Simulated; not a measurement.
## BaGaGeH (charge +0.5): single-point calculation

The run: single-point calculation of BaGaGeH (P3m1, 4 atoms in the cell, total charge +0.5). Method and program: DFT PBE, scalar-relativistic, plane waves, PAW, no spin polarisation.

The structure derives from an entry of the Crystallography Open Database.

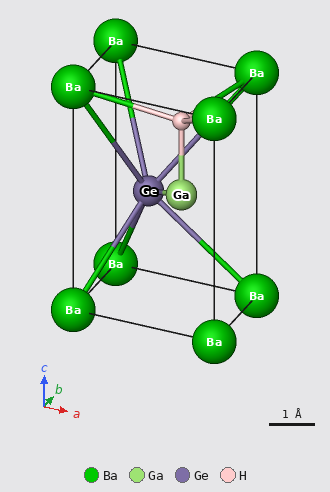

Figure 1. The input geometry (ball-and-stick view of the cell of the calculation, seen slightly off an axis).

## Results in brief

```csv
quantity,value
outcome,converged
space group (tolerance 0.01 Å),P3m1 (156)
electrons treated,37.500
free energy,−14049.6043 eV
Fermi energy,8.214 eV
gap on the k-point mesh,none (metallic)
pressure,6.21 GPa
largest force (length of the vector),0.075 eV/Å
hardware,"1 thread of Intel Xeon (Granite Rapids), 16 GiB of memory available, shared host"
wall time,44 s
peak memory,0.48 GiB
```

## The input
```yaml
crystal:
  lattice:
    - [4.3344, 0.0, 0.0]
    - [-2.1672, 3.7537005102, 0.0]
    - [0.0, 0.0, 5.1895]
  atoms:
    - { symbol: Ba, position: [0.0, 0.0, 0.0] }
    - { symbol: Ga, position: [0.6666666667, 0.3333333333, 0.5432] }
    - { symbol: Ge, position: [0.3333333333, 0.6666666667, 0.4437] }
    - { symbol: H, position: [0.6666666667, 0.3333333333, 0.873] }
total_charge: 0.5
basis:
  ecutwfc: 420
  fft_grid_basis: typed
kpoints:
  mp_grid: { grid: [9, 9, 8] }
hamiltonian:
  xc: pbe
scf:
  occupations: { method: gaussian, width: 0.05 }
output:
  forces: true
  stress: true
  eigenvalues: true
  bader: true
  write_density: true
  volumetric_format: npy
```

Launch command:
```bash
dft run input.yaml --threads 1 --pin off --max-ram 2560MiB --backend cpu --events-out ev --progress --plain --runs-dir out
```

## What the program printed
```
Engine: dft, x86_64-unknown-linux-gnu
Pseudopotentials: kind: paw
Pseudopotential: Ba, paw, valence charge 10, recommended cutoff 420 eV (normal), Ba.paw
Pseudopotential: Ga, paw, valence charge 13, recommended cutoff 420 eV (normal), Ga.paw
Pseudopotential: Ge, paw, valence charge 14, recommended cutoff 420 eV (normal), Ge.paw
Pseudopotential: H, paw, valence charge 1, recommended cutoff 420 eV (normal), H.paw
Functional definition: PBE
  parameter kappa = 0.804
  parameter beta = 0.06672455060314922
  exchange = pbe_x(kappa = kappa, mu = beta*pi^2/3)
  correlation = pbe_c(beta = beta)
Crystal: 4 atoms, lattice volume = 84.433 Å³
Basis set: ecut = 420 eV, 1643 PW (Γ), exchange–correlation on 60×60×72 points (8 copies of the dense FFT grid, shifted against one another)
Bands: 23, of which v1, the nominal top of the filled ones, is band 19 counted from 1 (18 counted from 0)
Symmetry: 6 space group operations
Space group: P3m1 (ITA 156), of the structure as read, at distance tolerance 4.4e-5 Å
k-points: 81 of 648 (time reversal used)
Non-local potential: Ba, projectors of the file, l = 0: 3, l = 1: 2, l = 2: 2, l = 3: 2
Non-local potential: Ga, projectors of the file, l = 0: 2, l = 1: 2, l = 2: 3, l = 3: 1
Non-local potential: Ge, projectors of the file, l = 0: 2, l = 1: 2, l = 2: 3, l = 3: 1
Non-local potential: H, projectors of the file, l = 0: 2, l = 1: 1
PAW form: soft (Blöchl's): semilocal exchange-correlation on the pseudo side does not see the compensation charge
PAW one-centre angular grid: Ba, 194 points (default); XC on 64 Gauss nodes
PAW one-centre angular grid: Ga, 590 points (default); XC on 64 Gauss nodes
PAW one-centre angular grid: Ge, 590 points (default); XC on 64 Gauss nodes
PAW one-centre angular grid: H, 110 points (default); XC on 64 Gauss nodes
Initial density: superposition of atomic densities (neutral atoms scaled as one to the charged cell's electrons: chi_scale 0, normalization atom), corrected by the library's trained network
Initial wavefunctions: pseudopotential atomic-orbital guess
Functional: x = pbe(κ = 0.804, μ = 0.2195149727645171), c = pbe(β = 0.06672455060314922)
SCF iter   1: F=—  HF=-14050.188826 eV  |F-HF|=—  |Δ(HF+E_count)|=         —  Δρ=4.19e-2  dr2=1.37e0  ethr=1.77e-3  ⟨swp⟩=7.4  Hψ=9537  notcnv=0
preconditioner: auto → Kerker (q_TF=auto, 2.383 Å⁻¹)  [metal: Δε(μ)=0.018 eV  Ē_g=14.171 eV  σ=0.050 eV  W_gap=0.20  n_scr=20 (ndim 8)  ℏωp=20.4 eV  f_vac=0.000  D(μ)=1.94/eV (n_scr^D=8)]
SCF iter   2: F=—  HF=-14049.764295 eV  |F-HF|=—  |Δ(HF+E_count)|=   4.25e-1  Δρ=1.60e-2  dr2=3.55e-1  ethr=1.77e-3  ⟨swp⟩=2.3  Hψ=4317  notcnv=0  defer=3
SCF iter   3: F=—  HF=-14049.635158 eV  |F-HF|=—  |Δ(HF+E_count)|=   1.29e-1  Δρ=8.05e-3  dr2=1.12e-1  ethr=9.47e-4  ⟨swp⟩=2.1  Hψ=3243  notcnv=0  defer=3
SCF iter   4: F=—  HF=-14049.604405 eV  |F-HF|=—  |Δ(HF+E_count)|=   3.08e-2  Δρ=3.53e-3  dr2=8.81e-3  ethr=3.00e-4  ⟨swp⟩=3.0  Hψ=3402  notcnv=0  defer=3
SCF iter   5: F=—  HF=-14049.605576 eV  |F-HF|=—  |Δ(HF+E_count)|=   1.17e-3  Δρ=1.16e-3  dr2=2.49e-3  ethr=2.35e-5  ⟨swp⟩=2.0  Hψ=3262  notcnv=0  defer=2
SCF iter   6: F=—  HF=-14049.604270 eV  |F-HF|=—  |Δ(HF+E_count)|=   1.31e-3  Δρ=5.32e-4  dr2=6.50e-4  ethr=6.64e-6  ⟨swp⟩=2.0  Hψ=3238  notcnv=0  defer=2
SCF iter   7: F=—  HF=-14049.604267 eV  |F-HF|=—  |Δ(HF+E_count)|=   2.66e-6  Δρ=2.79e-4  dr2=9.32e-5  ethr=1.73e-6  ⟨swp⟩=3.0  Hψ=3355  notcnv=0  defer=2
SCF iter   8: F=—  HF=-14049.604268 eV  |F-HF|=—  |Δ(HF+E_count)|=   1.01e-6  Δρ=9.13e-5  dr2=1.03e-5  ethr=2.48e-7  ⟨swp⟩=2.0  Hψ=3305  notcnv=0  defer=2
SCF iter   9: F=—  HF=-14049.604270 eV  |F-HF|=—  |Δ(HF+E_count)|=   1.36e-6  Δρ=2.26e-5  dr2=6.84e-7  ethr=2.74e-8  ⟨swp⟩=2.0  Hψ=2202  notcnv=0  defer=2
SCF iter  10: F=-14049.604270 eV  HF=-14049.604270 eV  |F-HF|=9.92e-9  |Δ(HF+E_count)|=   2.56e-7  Δρ=6.01e-6  dr2=5.23e-8  ethr=2.67e-10  ⟨swp⟩=3.5  Hψ=8522  notcnv=0
SCF 1 converged in 10 iterations: F = -14049.604270 eV  dr2 = 5.23e-8
  greatest PAW one-centre occupation: 0.998 electrons in one spin orbital (limit 2), on the Ge atom at site 2 (counted from 0), in its partial waves of l = 2
```

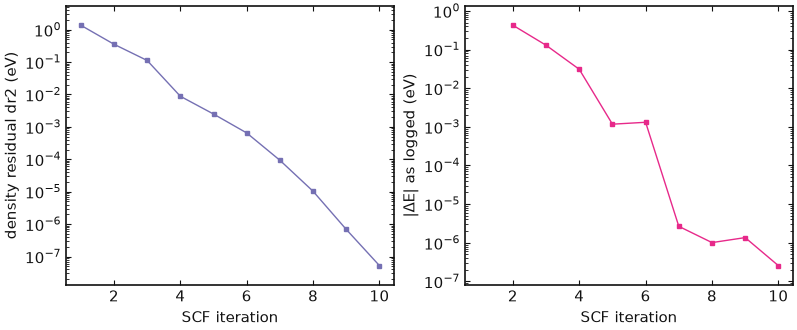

Figure 2. Convergence of the self-consistent field: density residual dr2 and size of the energy change against the SCF iteration. The residual falls at every step.

```
SCF converged after 10 iterations
Free energy (F): -14049.604270 eV
Harris-Foulkes:  -14049.604270 eV  (|F-HF|=9.92e-9)
Internal energy: -14049.600669 eV  (E = F + TS)
E sigma→0 (E₀):  -14049.602470 eV
Entropy (-TS):   -0.003601 eV (-0.900 meV/atom)
Fermi energy:    8.214203 eV
--- Per-component energies (eV) ---
  E_band       = -227.006469
  E_kinetic    = 404.865770
  E_local      = -5113.663268  (includes V_loc(G=0)·N_el)
  E_nonlocal   = 898.580798
  E_hartree    = 2303.073997
  E_xc         = -318.377804
  E_vxc        = -265.548969  (∫ρ·V_xc dr)
  E_paw        = -9233.002800  (= ΣΔE_a)
  E_vpaw       = -757.391788  (= ΣTr[D̂ρ^β])
  E_aug_tail   = -0.001016  (compensation charges beyond the density's cutoff)
  E_ewald      = -2991.076346
  E_smearing   = -0.003601  (= −TS)
  E_closure    = -0.000000  (closes the sum)
  E_deformation_potential = 8.018906  (in the stress; not in F)
  Σ components = -14049.604270   (vs F -14049.604270, Δ=0.00e0)
--- Forces (eV/Å), atoms counted from 1 ---
  atom   1  Ba    -0.00000000    -0.00000000     0.07450313
  atom   2  Ga     0.00000000     0.00000000    -0.06061276
  atom   3  Ge    -0.00000000    -0.00000000     0.06012144
  atom   4  H     -0.00000000    -0.00000000    -0.07394315
  max |Σ_I F_I| component: 6.86e-5 eV/Å
--- Stress (GPa, compression-positive) ---
        6.352353       0.000000       0.000000
        0.000000       6.352353       0.000000
        0.000000       0.000000       5.926354
  P = ⅓ Tr σ = 6.2104 GPa (62.104 kbar)
--- Band table (eV; the first three rows and the last of 81) ---
  k-point 0: bands = ["-18.5659", "-15.1603", "-15.1603", "-15.1282", "-15.1282", "-15.1247", "-5.9529", "-5.8959", "-5.8959", "-5.8512", "-5.8512", "-3.9724", "-3.5846", "-3.5846", "-1.1699", "4.2254", "7.6497", "8.2320", "8.2320", "9.2348", "12.2317", "12.2317", "12.8855"]
  k-point 1: bands = ["-18.5654", "-15.1603", "-15.1603", "-15.1282", "-15.1282", "-15.1247", "-5.9523", "-5.8957", "-5.8957", "-5.8515", "-5.8515", "-4.0316", "-3.5833", "-3.5833", "-1.0448", "4.0714", "7.7482", "8.2802", "8.2802", "9.2702", "11.7998", "11.7998", "12.4696"]
  k-point 2: bands = ["-18.5641", "-15.1603", "-15.1603", "-15.1282", "-15.1282", "-15.1247", "-5.9508", "-5.8952", "-5.8952", "-5.8523", "-5.8523", "-4.1607", "-3.5801", "-3.5801", "-0.7403", "3.7021", "8.0095", "8.4090", "8.4090", "9.3093", "11.2280", "11.2280", "11.9065"]
  k-point 80: bands = ["-18.5086", "-15.1598", "-15.1596", "-15.1290", "-15.1278", "-15.1226", "-5.9330", "-5.9105", "-5.8793", "-5.8654", "-5.8517", "-4.1012", "-3.9532", "-3.8969", "0.9039", "1.8102", "5.4942", "6.3499", "8.1413", "12.2327", "12.5001", "12.7858", "13.6677"]
--- Bader charges: 4 sites ---
  site symbol  charge [e]  shift [e]
     0     Ba      1.3226     0.0000
     1     Ga      0.3105     0.0006
     2     Ge     -0.6425     0.0004
     3      H     -0.4907     0.0010
  estimated error of the sums over rays = 6.7e-4 e
```

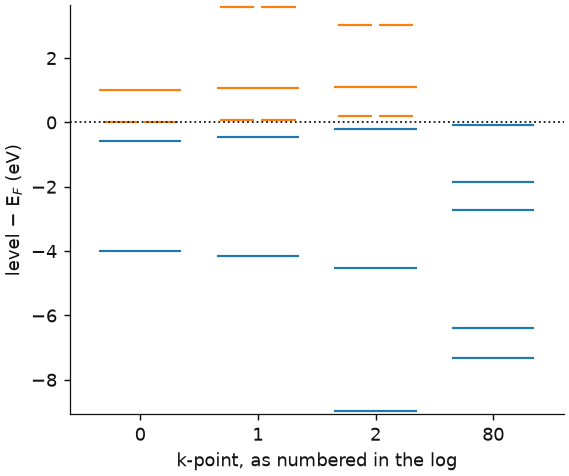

Figure 3. Kohn–Sham levels near the Fermi level (dotted) at the few k-points that the log prints; levels within 0.02 eV of each other stand side by side. The system is metallic on the full mesh.
